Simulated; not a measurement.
## Single-point calculation, with input and output: SnSe

- system: SnSe (Fm-3m, 2 atoms in the cell)
- method: DFT, PBE, dispersion d3bj, plane waves, PAW, no spin polarisation

The structure derives from an entry of the Crystallography Open Database. Figures and captions count atoms from 1; the log counts them from 0 in places.

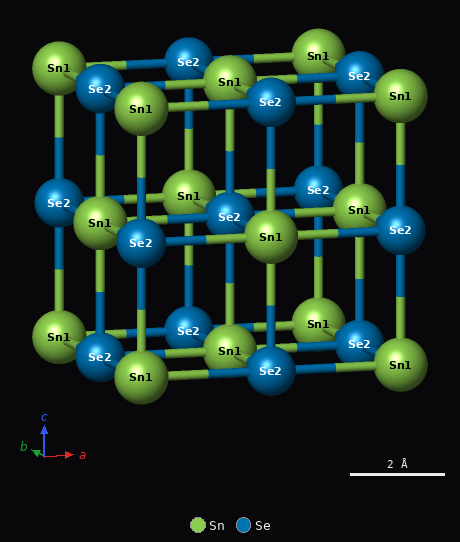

Fig. 1: The input geometry (ball-and-stick view of the cell 4 times as large as that of the calculation, set on its symmetry axes, seen slightly off an axis; atoms are numbered from 1 in the order of the input). Near neighbours in the crystal (not all of them lie inside the picture): Sn has 6 Se at 2.91 Å; Se has 6 Sn at 2.91 Å.

**The input**
```yaml
crystal:
  lattice:
    - [0.0, 2.9108635342, 2.9108635342]
    - [2.9108635342, 0.0, 2.9108635342]
    - [2.9108635342, 2.9108635342, 0.0]
  atoms:
    - { symbol: Sn, position: [0.0, 0.0, 0.0] }
    - { symbol: Se, position: [0.5, 0.5, 0.5] }
basis:
  ecutwfc: 420
kpoints:
  mp_grid: { grid: [10, 10, 10], shift: [0.5, 0.5, 0.5] }
hamiltonian:
  xc: pbe
  dispersion: d3bj
scf:
  occupations: { method: fixed }
output:
  forces: true
  eigenvalues: true
  stress: true
```

Launch command:
```bash
dft run input.yaml --threads 1 --pin off --max-ram 3072MiB --backend cpu --events-out ev --progress --plain --runs-dir out
```

**Log**
```
Warning: crystal.symmetry: narrowed to the stabiliser of the k-point mesh — unitary ops 48 → 12; excluded 36 operations that carry a point of the 10×10×10 mesh (shift [0.5, 0.5, 0.5]) off the mesh (the run samples exactly the mesh kpoints.mp_grid names, as under crystal.symmetry.detect: false, and its converged state has the mesh's symmetry, not the crystal's; ε∞, the Born charges and the force constants of a linear response (`dielectric:` by the response, `phonons.method: dfpt`) are averaged over those of the crystal's operations that the state keeps within a tolerance, where `mesh_tensors`, `unaveraged_element` or `gamma_mean_max_change_ev_ang2` stands beside them; a row that `dielectric.field_direction` solves alone is averaged likewise, with nothing beside; a Γ-centred mesh of equal divisions is mapped onto itself by every operation and keeps the whole group, as does a half-shifted one under kpoints.further_shifts: images)
Engine: dft, x86_64-unknown-linux-gnu
Pseudopotentials: kind: paw
Pseudopotential: Sn, paw, valence charge 14, recommended cutoff 420 eV (normal), Sn.paw
Pseudopotential: Se, paw, valence charge 16, recommended cutoff 420 eV (normal), Se.paw
Functional definition: PBE
  parameter kappa = 0.804
  parameter beta = 0.06672455060314922
  exchange = pbe_x(kappa = kappa, mu = beta*pi^2/3)
  correlation = pbe_c(beta = beta)
Crystal: 2 atoms, lattice volume = 49.328 Å³
Basis set: ecut = 420 eV, 941 PW (Γ), exchange–correlation on 60×60×60 points (8 copies of the dense FFT grid, shifted against one another)
Bands: 19, of which v1, the nominal top of the filled ones, is band 15 counted from 1 (14 counted from 0)
Symmetry: 12 space group operations
k-points: 110 of 1000
Non-local potential: Sn, projectors of the file, l = 0: 2, l = 1: 2, l = 2: 2, l = 3: 2
Non-local potential: Se, projectors of the file, l = 0: 2, l = 1: 2, l = 2: 3, l = 3: 1
PAW form: soft (Blöchl's): semilocal exchange-correlation on the pseudo side does not see the compensation charge
PAW one-centre angular grid: Sn, 590 points (default); XC on 64 Gauss nodes
PAW one-centre angular grid: Se, 590 points (default); XC on 64 Gauss nodes
Initial density: superposition of atomic densities (neutral atoms: chi_scale 0, normalization atom), corrected by the library's trained network
Initial wavefunctions: pseudopotential atomic-orbital guess
Functional: x = pbe(κ = 0.804, μ = 0.2195149727645171), c = pbe(β = 0.06672455060314922)
SCF iter   1: F=—  HF=-11494.805519 eV  |F-HF|=—  |Δ(HF+E_count)|=         —  Δρ=4.69e-4  dr2=6.28e-5  ethr=1.77e-3  ⟨swp⟩=5.0  Hψ=8681  notcnv=0  defer=194
preconditioner: auto → none  [insulator: Δε(μ)=0.256 eV  Ē_g=17.747 eV  n_scr=14 (ndim 8)  ℏωp=23.6 eV  f_vac=0.007  ε∞_Penn≈2.8]
SCF iter   2: F=—  HF=-11494.804775 eV  |F-HF|=—  |Δ(HF+E_count)|=   7.44e-4  Δρ=3.67e-4  dr2=3.67e-5  ethr=2.09e-7  ⟨swp⟩=2.8  Hψ=4932  notcnv=0  defer=213
SCF iter   3: F=—  HF=-11494.804788 eV  |F-HF|=—  |Δ(HF+E_count)|=   1.32e-5  Δρ=1.87e-4  dr2=7.76e-6  ethr=1.22e-7  ⟨swp⟩=2.1  Hψ=3304  notcnv=0  defer=214
SCF iter   4: F=—  HF=-11494.804810 eV  |F-HF|=—  |Δ(HF+E_count)|=   2.13e-5  Δρ=5.23e-5  dr2=1.37e-6  ethr=2.59e-8  ⟨swp⟩=2.1  Hψ=3722  notcnv=0  defer=220
SCF iter   5: F=—  HF=-11494.804809 eV  |F-HF|=—  |Δ(HF+E_count)|=   7.49e-7  Δρ=2.37e-5  dr2=2.70e-7  ethr=4.57e-9  ⟨swp⟩=2.0  Hψ=3167  notcnv=0  defer=220
SCF iter   6: F=-11494.804809 eV  HF=-11494.804809 eV  |F-HF|=4.43e-8  |Δ(HF+E_count)|=   2.28e-7  Δρ=7.99e-6  dr2=2.73e-8  ethr=3.33e-10  ⟨swp⟩=8.5  Hψ=11398  notcnv=0
SCF 1 converged in 6 iterations: F = -11494.804809 eV  dr2 = 2.73e-8
  greatest PAW one-centre occupation: 1.000 electrons in one spin orbital (limit 2), on the Se atom at site 1 (counted from 0), in its partial waves of l = 2
```

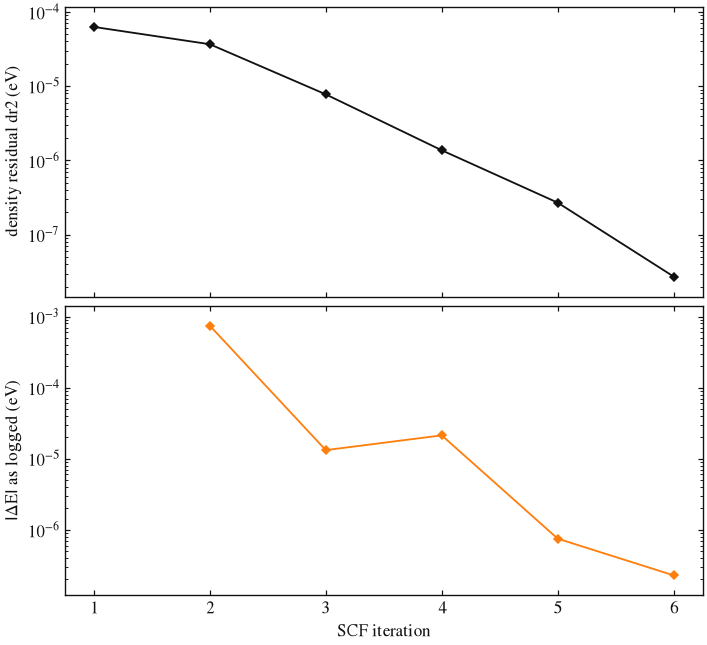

Fig. 2: Convergence of the self-consistent field: density residual dr2 and size of the energy change against the SCF iteration. The residual falls at every step.

```
SCF converged after 6 iterations
Free energy (F): -11494.804809 eV
Harris-Foulkes:  -11494.804809 eV  (|F-HF|=4.43e-8)
Internal energy: -11494.804809 eV  (E = F + TS)
E sigma→0 (E₀):  -11494.804809 eV
Fermi energy:    10.772398 eV
--- Per-component energies (eV) ---
  E_band       = -436.431512
  E_kinetic    = 306.151858
  E_local      = -3157.141174  (includes V_loc(G=0)·N_el)
  E_nonlocal   = -628.411361
  E_hartree    = 1685.155653
  E_xc         = -488.958802
  E_vxc        = -196.707212  (∫ρ·V_xc dr)
  E_paw        = -6044.133956  (= ΣΔE_a)
  E_vpaw       = -130.622694  (= ΣTr[D̂ρ^β])
  E_aug_tail   = -0.000571  (compensation charges beyond the density's cutoff)
  E_ewald      = -3166.682915
  E_disp       = -0.783541  (pairwise vdW)
  E_smearing   = -0.000000  (= −TS)
  E_closure    = -0.000000  (closes the sum)
  Σ components = -11494.804809   (vs F -11494.804809, Δ=0.00e0)
--- Forces (eV/Å), atoms counted from 1 ---
  atom   1  Sn    -0.00000000    -0.00000000     0.00000000
  atom   2  Se     0.00000000    -0.00000000     0.00000000
  max |Σ_I F_I| component: 2.16e-29 eV/Å
--- Stress (GPa, compression-positive) ---
        4.994124      -0.022129      -0.022129
       -0.022129       4.994124      -0.022129
       -0.022129      -0.022129       4.994124
  P = ⅓ Tr σ = 4.9941 GPa (49.941 kbar)
--- Band table (eV; the first three rows and the last of 110) ---
  k-point 0: bands = ["-37.3211", "-37.3211", "-37.3188", "-37.3187", "-37.3187", "-10.9955", "-10.9955", "-10.9929", "-10.9929", "-10.9929", "-3.9596", "5.7287", "8.1314", "8.1314", "8.2769", "15.0872", "15.1301", "15.1301", "16.3890"]
  k-point 1: bands = ["-37.3211", "-37.3211", "-37.3188", "-37.3187", "-37.3187", "-10.9974", "-10.9964", "-10.9930", "-10.9916", "-10.9897", "-3.8479", "5.0618", "7.9425", "8.2508", "8.9118", "14.0985", "14.1983", "14.8569", "16.4235"]
  k-point 2: bands = ["-37.3211", "-37.3211", "-37.3188", "-37.3186", "-37.3186", "-11.0009", "-10.9997", "-10.9921", "-10.9870", "-10.9842", "-3.5865", "4.0075", "7.8715", "8.3641", "9.6773", "12.9262", "13.1304", "14.0829", "16.5714"]
  k-point 109: bands = ["-37.3211", "-37.3211", "-37.3188", "-37.3186", "-37.3185", "-11.0107", "-11.0067", "-10.9890", "-10.9755", "-10.9741", "-2.7711", "2.1238", "7.5864", "8.2171", "10.3353", "11.2756", "12.0932", "13.3981", "18.6713"]
```

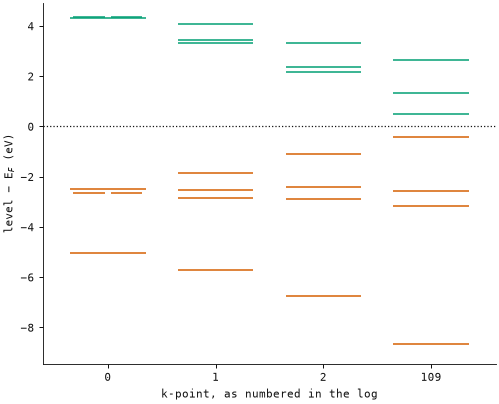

Fig. 3: Kohn–Sham levels near the Fermi level (dotted) at the few k-points that the log prints; levels within 0.02 eV of each other stand side by side. Among these points the highest filled and lowest empty levels are 0.94 eV apart; the gap on the full mesh, 0.26 eV, has an edge at a point that isn't printed.

**Key numbers**

- outcome: converged
- space group (tolerance 0.01 Å): Fm-3m (225)
- electrons treated: 30
- free energy: −11494.8048 eV
- Fermi energy: 10.772 eV
- gap on the k-point mesh: 0.26 eV
- pressure: 4.99 GPa
- largest force (length of the vector): under 0.001 eV/Å
- hardware: 1 thread of Intel Xeon @ 2.90GHz (Ice Lake), 32 GiB of memory available, shared host
- wall time: 4.1 s
- peak memory: 0.41 GiB

**Remarks**

Settings chosen away from the usual ones: kpoints.mp_grid.shift set to [0.5, 0.5, 0.5]. Warnings of the run: the k-point mesh lowers the symmetry that the run can use.
